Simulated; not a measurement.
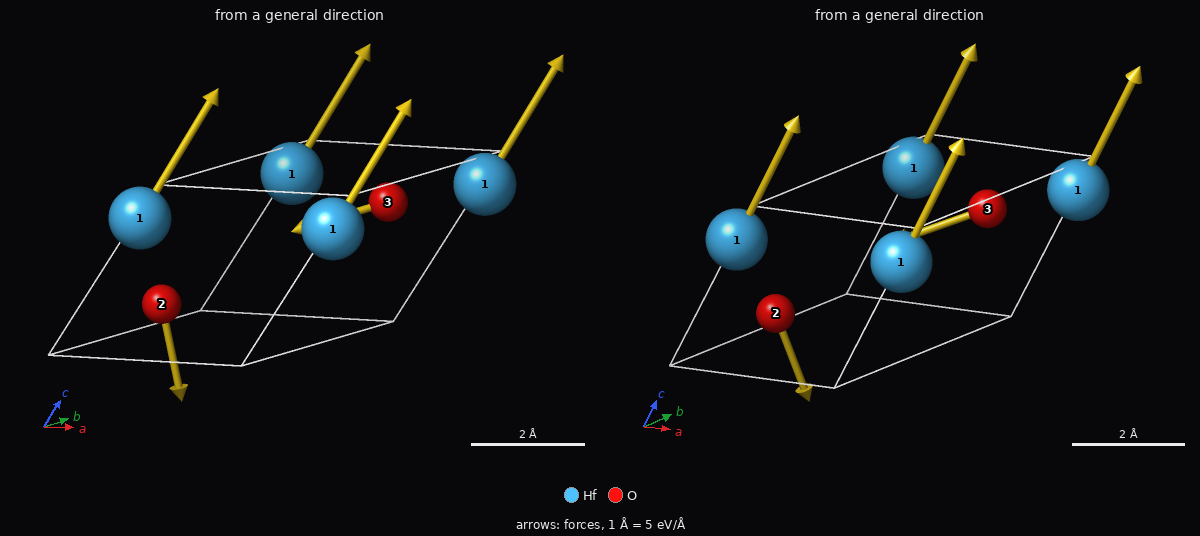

The image is a spheres-only drawing of a crystal, viewed from two general directions. Atoms at the boundary of the simulation cell (the box) are drawn once for each face, edge or corner they touch. The arrows are the computed forces on the atoms.

System: HfO2. Theory: DFT PBE, scalar-relativistic, plane waves, PAW. Numerical settings: E_cut = 420 eV, an 8×8×8 sampling of the Brillouin zone, Gaussian smearing of 0.05 eV, no spin polarisation.

Question: Is the structure at rest?

Answer: No. The atoms still feel forces of up to about 11 eV/Å, far above a usual threshold of 0.01 to 0.03 eV/Å.

Question: Which atom is pushed hardest?

Answer: Hf1, about 11 eV/Å.

Question: How big are the forces on each element on average?

Answer: Mean magnitudes: about Hf 11 eV/Å, O 7.6 eV/Å.

Starting structure: a structure as deposited in the Crystallography Open Database. The cell was then strained or its atoms displaced on purpose. A calculation with the program used it as input.

Timing: the PBE single point behind this (3 atoms in its input) took 10 s of wall time on one thread of Intel Xeon Platinum 8259CL (Skylake/Cascade Lake), with a peak memory of 0.46 GiB. The host was shared, and the program was a development build.
